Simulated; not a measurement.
# Wannier-function calculation, with input and output: HfO2

HfO2 (Fm-3m, 3 atoms in the cell), computed with maximally localised Wannier functions of r2SCAN bands, plane waves, PAW, no spin polarisation.

The structure derives from an entry of the Crystallography Open Database. The geometry comes from this level: r2SCAN. It belongs to a series of runs on one base structure; here: metal d.

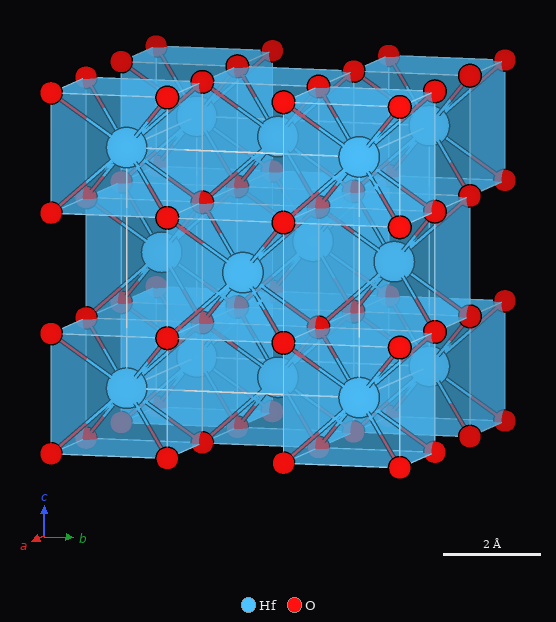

*The structure as given in the input (polyhedral view of the cell 4 times as large as that of the calculation, set on its symmetry axes, seen slightly off an axis; polyhedra are completed across the faces of the cell). An atom can appear more than once, as a periodic image.*

Results in brief:

- outcome: converged
- space group (tolerance 0.01 Å): Fm-3m (225)
- electrons treated: 38
- free energy: −16876.1906 eV
- total spread of the Wannier functions: 12.770 Å²
- Fermi energy: 15.835 eV
- gap on the k-point mesh: 4.30 eV
- hardware: 4 threads of Arm Neoverse V1, 24 GiB of memory available, shared host
- wall time: 3.9 s (CPU time 14 s)
- peak memory: 0.48 GiB

Remarks:

Spin–orbit coupling is left out, which matters for Hf.

Input:
```yaml
crystal:
  lattice:
    - [0.0, 2.5291823181, 2.5291823181]
    - [2.5291823181, 0.0, 2.5291823181]
    - [2.5291823181, 2.5291823181, 0.0]
  atoms:
    - { symbol: Hf, position: [0.0, 0.0, 0.0] }
    - { symbol: O, position: [0.25, 0.25, 0.25] }
    - { symbol: O, position: [0.75, 0.75, 0.75] }
kpoints:
  mp_grid: { grid: [6, 6, 6] }
  band_path:
    path:
      - [[0.0, 0.0, 0.0], [0.5, -1.023055393031e-34, 0.5], [0.625, 0.25, 0.625]]
      - [[0.375, 0.375, 0.75], [0.0, 0.0, 0.0], [0.5, 0.5, 0.5], [0.5, 0.25, 0.75], [0.5, -1.023055393031e-34, 0.5]]
    npoints: 10
hamiltonian:
  xc: r2scan
scf:
  occupations: { method: fixed }
  n_extra_bands: 6
output:
  forces: false
  stress: false
  eigenvalues: true
  wannier:
    kmesh: [6, 6, 6]
    projections: [{ species: Hf, l: d, shell: 5 }]
    minimise: true
    write_hr: true
    conv_tol: 1.0e-08
    max_iter: 3000
  write_density: true
  write_potential: true
  elf: true
  volumetric_format: npy
```

File wannier.win:
```
! dft wannier90 interface
! projections by site (counted from 0) and shell: 0 5D
! states of the run's bands (counted from 1): combinations of 20-25
! their least projectability: 0.2818
num_bands = 5
num_wann  = 5
num_iter  = 2000
conv_tol = 1e-8
conv_window = 5
guiding_centres = true
write_hr = true

begin unit_cell_cart
Ang
                      0.0             2.5291823181             2.5291823181
             2.5291823181                      0.0             2.5291823181
             2.5291823181             2.5291823181                      0.0
end unit_cell_cart

begin atoms_frac
Hf                       0.0                      0.0                      0.0
O                       0.25                     0.25                     0.25
O                       0.75                     0.75                     0.75
end atoms_frac

mp_grid = 6 6 6
```

Launch command:
```bash
dft run input.yaml --threads 4 --pin off --max-ram 3686MiB --backend cpu --events-out ev --progress --plain --runs-dir out
```

Output:
```
scf.n_extra_bands = 6 over 19 filled bands (N_el = 38.0): the run solves 25 bands
Engine: dft, aarch64-unknown-linux-gnu
Pseudopotentials: kind: paw
Pseudopotential: Hf, paw, valence charge 26, recommended cutoff 500 eV (meta_gga), Hf.paw
Pseudopotential: O, paw, valence charge 6, recommended cutoff 500 eV (meta_gga), O.paw
Functional definition: r2SCAN
  parameter k0 = 0.174
  parameter k1 = 0.065
  parameter a1 = 4.9479
  exchange = r2scan_x(k0 = k0, k1 = k1, a1 = a1)
  correlation = r2scan_c
Crystal: 3 atoms, lattice volume = 32.357 Å³
Basis set: ecut = 500 eV, 869 PW (Γ), exchange–correlation on 108×108×108 points (64 copies of the dense FFT grid, shifted against one another)
Bands: 25, of which v1, the nominal top of the filled ones, is band 19 counted from 1 (18 counted from 0)
Symmetry: 48 space group operations
Space group: Fm-3m (ITA 225), of the structure as read, at distance tolerance 3.2e-5 Å
k-points: 16 of 216
Non-local potential: Hf, projectors of the file, l = 0: 3, l = 1: 2, l = 2: 2, l = 3: 3
Non-local potential: O, projectors of the file, l = 0: 2, l = 1: 2, l = 2: 1
PAW form: soft (Blöchl's): semilocal exchange-correlation on the pseudo side does not see the compensation charge
PAW frozen core: Hf, regenerated for the run's functional (the file was generated under x = pbe(κ = 0.804, μ = 0.2195149727645171), c = pbe(β = 0.06672455060314922))
PAW frozen core: O, regenerated for the run's functional (the file was generated under x = pbe(κ = 0.804, μ = 0.2195149727645171), c = pbe(β = 0.06672455060314922))
PAW one-centre angular grid: Hf, 974 points (default); XC on 160 Gauss nodes
PAW one-centre angular grid: O, 302 points (default); XC on 160 Gauss nodes
Initial density: superposition of atomic densities (neutral atoms: chi_scale 0, normalization atom), corrected by the library's trained network
Initial wavefunctions: pseudopotential atomic-orbital guess
Functional: x = r2scan, c = r2scan; τ floored in thin density (d = 2e-4 eV/Å³)
SCF iter   1: F=—  HF=-16876.128679 eV  |F-HF|=—  |Δ(HF+E_count)|=         —  Δρ=1.18e-2  dr2=4.09e-2  dr2_τ=2.27e-1  ethr=1.77e-3  ⟨swp⟩=4.0  Hψ=1304  notcnv=0  defer=61
preconditioner: auto → none  [insulator: Δε(μ)=4.468 eV  Ē_g=20.592 eV  n_scr=14 (ndim 8)  ℏωp=39.2 eV  f_vac=0.060  ε∞_Penn≈4.6]
SCF iter   2: F=—  HF=-16876.190271 eV  |F-HF|=—  |Δ(HF+E_count)|=   6.16e-2  Δρ=6.09e-3  dr2=3.59e-3  dr2_τ=2.47e-3  ethr=1.08e-4  ⟨swp⟩=2.0  Hψ=864  notcnv=0  defer=64
SCF iter   3: F=—  HF=-16876.190409 eV  |F-HF|=—  |Δ(HF+E_count)|=   1.38e-4  Δρ=2.49e-3  dr2=9.01e-4  dr2_τ=1.34e-4  ethr=9.44e-6  ⟨swp⟩=2.1  Hψ=653  notcnv=0  defer=64
SCF iter   4: F=—  HF=-16876.190707 eV  |F-HF|=—  |Δ(HF+E_count)|=   2.99e-4  Δρ=1.33e-3  dr2=3.63e-4  dr2_τ=6.38e-5  ethr=2.37e-6  ⟨swp⟩=2.0  Hψ=695  notcnv=0  defer=64
SCF iter   5: F=—  HF=-16876.190588 eV  |F-HF|=—  |Δ(HF+E_count)|=   1.20e-4  Δρ=2.72e-4  dr2=2.05e-5  dr2_τ=1.62e-6  ethr=9.55e-7  ⟨swp⟩=2.0  Hψ=606  notcnv=0  defer=53
SCF iter   6: F=—  HF=-16876.190581 eV  |F-HF|=—  |Δ(HF+E_count)|=   6.98e-6  Δρ=7.80e-5  dr2=1.81e-6  dr2_τ=1.70e-7  ethr=5.40e-8  ⟨swp⟩=2.0  Hψ=617  notcnv=0  defer=19
SCF iter   7: F=-16876.190581 eV  HF=-16876.190581 eV  |F-HF|=1.60e-8  |Δ(HF+E_count)|=   1.81e-7  Δρ=1.34e-5  dr2=3.98e-8  dr2_τ=3.43e-9  ethr=2.63e-10  ⟨swp⟩=7.4  Hψ=1521  notcnv=0
SCF 1 converged in 7 iterations: F = -16876.190581 eV  dr2 = 3.98e-8
  greatest PAW one-centre occupation: 0.999 electrons in one spin orbital (limit 2), on the Hf atom at site 0 (counted from 0), in its partial waves of l = 3
```

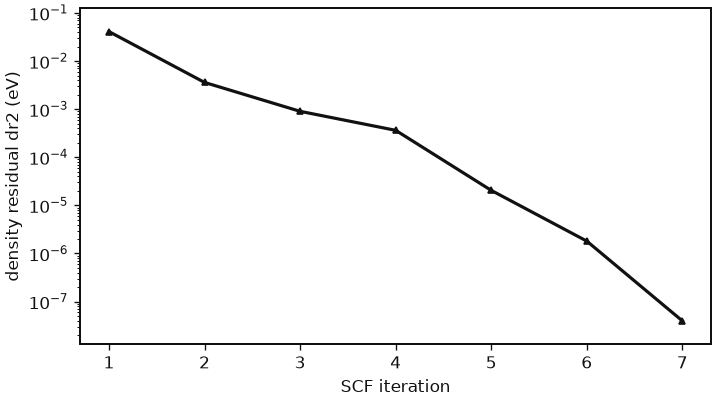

*Convergence of the self-consistent field: density residual dr2 against the SCF iteration.*

The residual falls at every step.

```
NSCF: frozen V_eff on 62 k-points
NSCF: frozen V_eff on 19 k-points
the Wannier pass solved 19 of the 216 points of its mesh, and has the states at the others by symmetry: states obtained by the crystal's operations at points that were solved too leave a residual of 4.61e-13 eV (read by the count's bands and the next), within 4.17e-6 eV
NSCF: frozen V_eff on 19 k-points
the Wannier pass solved 19 of the 216 points of its mesh, and has the states at the others by symmetry: states obtained by the crystal's operations at points that were solved too leave a residual of 3.09e-13 eV (read by the count's bands and the next), within 4.17e-6 eV
NSCF: frozen V_eff on 19 k-points
the Wannier pass solved 19 of the 216 points of its mesh, and has the states at the others by symmetry: states obtained by the crystal's operations at points that were solved too leave a residual of 3.31e-13 eV (read by the count's bands and the next), within 4.17e-6 eV
SCF converged after 7 iterations
Free energy (F): -16876.190581 eV
Harris-Foulkes:  -16876.190581 eV  (|F-HF|=1.60e-8)
Internal energy: -16876.190581 eV  (E = F + TS)
E sigma→0 (E₀):  -16876.190581 eV
Fermi energy:    15.835243 eV
--- Per-component energies (eV) ---
  E_band       = 30.844905
  E_kinetic    = 774.943038
  E_local      = -5718.032270  (includes V_loc(G=0)·N_el)
  E_nonlocal   = -1152.541476
  E_hartree    = 2626.691373
  E_xc         = -431.126960
  E_vxc        = -505.355013  (∫ρ·V_xc dr)
  E_paw        = -7271.105728  (= ΣΔE_a)
  E_vpaw       = 1350.907246  (= ΣTr[D̂ρ^β])
  E_aug_tail   = 0.002126  (compensation charges beyond the density's cutoff)
  E_vtau       = 27.533942  (kinetic-family band-sum trace: ∫τ·v_τ [+ j·A + Jᵃ·Aᵃ] dr)
  E_ewald      = -5705.278325
  E_core_change = 0.257640  (= ΣΔE_core)
  E_smearing   = -0.000000  (= −TS)
  E_closure    = 0.000000  (closes the sum)
  Σ components = -16876.190581   (vs F -16876.190581, Δ=0.00e0)
--- Band table (eV; the first three rows and the last of 16) ---
  k-point 0: bands = ["-46.7787", "-14.6237", "-14.6237", "-14.6237", "-3.9832", "-1.1219", "4.8528", "4.8528", "4.8528", "4.9234", "4.9234", "4.9234", "5.1119", "10.3072", "10.3072", "10.3072", "15.1871", "15.1871", "15.1871", "20.2557", "20.2557", "22.3050", "26.9490", "26.9490", "26.9490"]
  k-point 1: bands = ["-46.7749", "-14.7492", "-14.6368", "-14.6368", "-3.6245", "-1.3602", "4.8586", "4.8586", "4.8607", "4.9135", "4.9135", "4.9237", "5.0389", "10.5785", "10.5785", "11.0491", "14.4463", "14.7353", "14.7353", "20.6931", "20.6931", "23.2159", "25.8942", "26.5001", "26.5001"]
  k-point 2: bands = ["-46.7673", "-14.9849", "-14.6630", "-14.6630", "-2.9704", "-1.6904", "4.8649", "4.8649", "4.8814", "4.9019", "4.9019", "4.9242", "4.9474", "11.1279", "11.1279", "12.4205", "13.2512", "14.1142", "14.1142", "21.0466", "21.0466", "23.2419", "25.9650", "25.9650", "26.0767"]
  k-point 15: bands = ["-46.7584", "-15.0386", "-14.8501", "-14.7540", "-2.1505", "-1.9362", "4.8697", "4.8779", "4.8846", "4.8897", "4.8929", "4.9035", "4.9255", "9.8369", "11.3195", "12.6893", "13.6733", "14.3285", "15.6725", "20.7956", "21.7257", "23.2616", "23.9218", "24.7121", "29.4745"]
Wannier search: line search 1 of at most 3000: gauge-dependent spread (as the search counts it) 0.4593706 Å², largest recent change 1.3e-1 Å² and fall left 9.0e-5 Å² against conv_tol 1.0e-8 Å², 0 stops escaped
```

File rho_z.tsv:
```
# z_ang	rho[e/angstrom^3]
# format = dft-planar-average/11
# lattice	0.000000000	2.529182318	2.529182318
# lattice	2.529182318	0.000000000	2.529182318
# lattice	2.529182318	2.529182318	0.000000000
# sites	3
# site	72	0.000000000	0.000000000	0.000000000
# site	8	1.264591159	1.264591159	1.264591159
# site	8	3.793773477	3.793773477	3.793773477
0.000000	2.636859e0
0.132474	2.539083e0
0.264948	2.279692e0
0.397423	1.938052e0
0.529897	1.595438e0
0.662371	1.303618e0
0.794845	1.076665e0
0.927320	9.023269e-1
1.059794	7.584045e-1
1.192268	6.267461e-1
1.324742	5.034154e-1
1.457216	3.982991e-1
1.589691	3.249134e-1
1.722165	2.892126e-1
1.854639	2.892126e-1
1.987113	3.249134e-1
2.119588	3.982991e-1
2.252062	5.034154e-1
2.384536	6.267461e-1
2.517010	7.584045e-1
2.649484	9.023269e-1
2.781959	1.076665e0
2.914433	1.303618e0
3.046907	1.595438e0
3.179381	1.938052e0
3.311855	2.279692e0
3.444330	2.539083e0
```

File v_z.tsv:
```
# z_ang	v_es[eV]	v_tot[eV]
# format = dft-planar-average/11
# xc	r2scan
# density_cutoff_ev	2000
# datasets	Hf=:simpson_from_first_knot:soft:shift=0	O=:simpson_from_first_knot:soft:shift=0
# lattice	0.000000000	2.529182318	2.529182318
# lattice	2.529182318	0.000000000	2.529182318
# lattice	2.529182318	2.529182318	0.000000000
# sites	3
# site	72	0.000000000	0.000000000	0.000000000
# site	8	1.264591159	1.264591159	1.264591159
# site	8	3.793773477	3.793773477	3.793773477
0.000000	6.535451e0	-9.085640e0
0.132474	6.185994e0	-9.402051e0
0.264948	5.564085e0	-9.816137e0
0.397423	5.161281e0	-9.815564e0
0.529897	5.168396e0	-9.319983e0
0.662371	5.690441e0	-8.219015e0
0.794845	6.769679e0	-6.452006e0
0.927320	8.333895e0	-4.127200e0
1.059794	1.020444e1	-1.592997e0
1.192268	1.218378e1	8.821158e-1
1.324742	1.408796e1	3.320486e0
1.457216	1.584661e1	5.620197e0
1.589691	1.737053e1	7.493461e0
1.722165	1.841184e1	8.709269e0
1.854639	1.841184e1	8.709269e0
1.987113	1.737053e1	7.493461e0
2.119588	1.584661e1	5.620197e0
2.252062	1.408796e1	3.320486e0
2.384536	1.218378e1	8.821158e-1
2.517010	1.020444e1	-1.592997e0
2.649484	8.333895e0	-4.127200e0
2.781959	6.769679e0	-6.452006e0
2.914433	5.690441e0	-8.219015e0
3.046907	5.168396e0	-9.319983e0
3.179381	5.161281e0	-9.815564e0
3.311855	5.564085e0	-9.816137e0
3.444330	6.185994e0	-9.402051e0
```

File wannier.spreads.toml:
```
omega_i_ang2 = 12.37205020079406
omega_d_ang2 = 0.0000000000000000003255720292563809
omega_od_ang2 = 0.39786158629212226
omega_total_ang2 = 12.769911787086183
least_projectability = 0.28175585106355416
b_vectors_match_mmn = true
n_iter = 31
converged = true
rejected_fitted_steps = 0

[[wannier]]
r = [-0.000000000006016644359780325, 0.000000000005822131272252602, 0.0000000000013765721926550365]
spread = 2.0738929784194444

[[wannier]]
r = [0.000000000009252066228805882, 0.000000000001886395368142778, -0.000000000007479240476459744]
spread = 2.0738986224538762

[[wannier]]
r = [-0.000000000005302700903676159, -0.000000000002817741800409285, -0.0000000000026114957418377346]
spread = 2.87403974928767

[[wannier]]
r = [0.00000000006134374660662015, -0.000000000023144892857120383, -0.00000000004983707413961944]
spread = 2.8740401183819215

[[wannier]]
r = [-0.0000000000025371905004705776, -0.000000000012124061791333826, 0.00000000003268443213093097]
spread = 2.874040318543488

[[curvature_check]]
after_line_search = 8
omega_tilde_before_ang2 = 0.45925288687682175
krylov_steps = 43
lowest_ritz_value_ang2 = -0.1385209997604957
residual_ang2 = 3.0232956362611203e-12
settled = true
first_negative_step = 3
curvature_along_ang2 = -0.13852099731659384
angle_rad = 0.836323545664636
omega_tilde_after_ang2 = 0.422284897464923
outcome = "escaped"

[[curvature_check]]
after_line_search = 31
omega_tilde_before_ang2 = 0.39786158629212226
krylov_steps = 38
lowest_ritz_value_ang2 = 8.68145784079921e-10
residual_ang2 = 2.757365081569235e-18
settled = true
outcome = "no-negative-curvature"
```

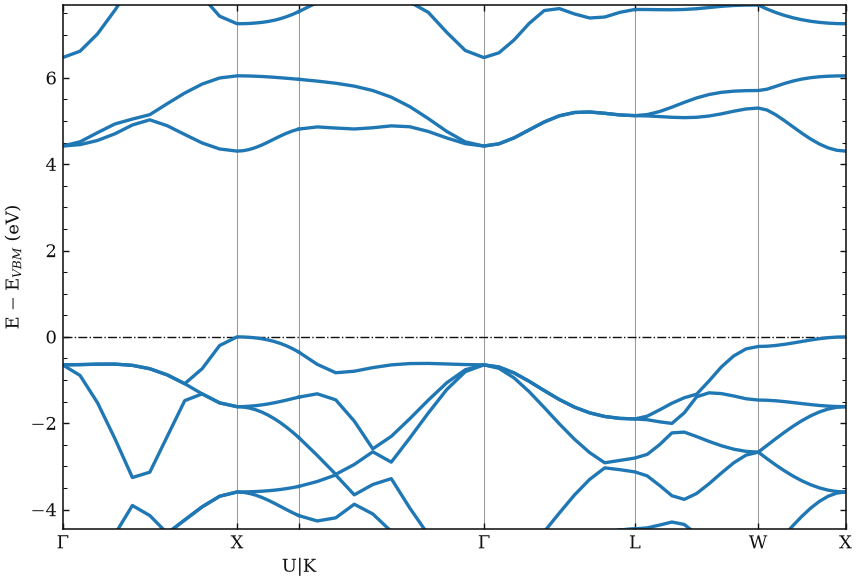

*Band structure along Γ–X–U|K–Γ–L–W–X, with energies from the valence-band top.*

There is a gap of 4.30 eV on this path, direct, at X.

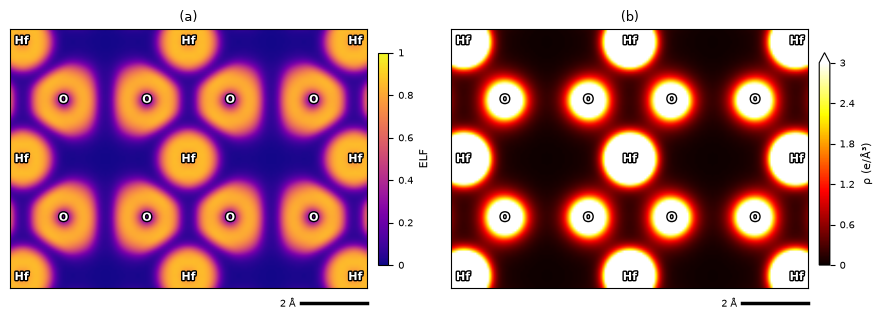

*(a) ELF; (b) valence pseudo-density on the (101) plane of the conventional cell.*

Hf–O (2.19 Å): ρ at the midpoint is about 0.57 e/Å³; the ELF peaks at about 0.85 in the valence shell of O, 0.6 Å from its nucleus, and drops to about 0.15 between the two atoms. Away from the nuclei the density in this plane falls to 0.02 e/Å³ at its lowest. The strong features right at Hf lie inside the PAW spheres (semicore, d or f shells) and say nothing about bonding. The fields are those of the smooth PAW valence density.

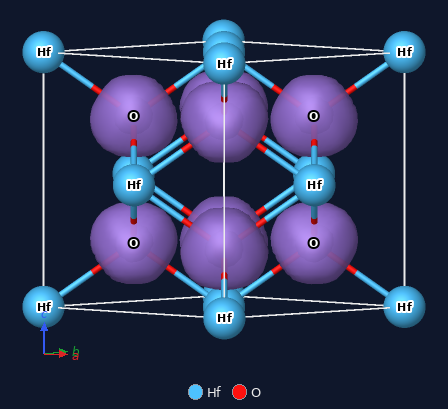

*Isosurface of the electron localisation function at 0.7 (purple), seen at an oblique angle. Core shells and regions of very low density are left out. Sticks mark near contacts. The outline is the cell set on symmetry axes.*

Profiles from the grid: Hf–O (2.19 Å): the ELF peaks at about 0.85 in the valence shell of O, 0.7 Å from its nucleus, and drops to about 0.15 between the two atoms.
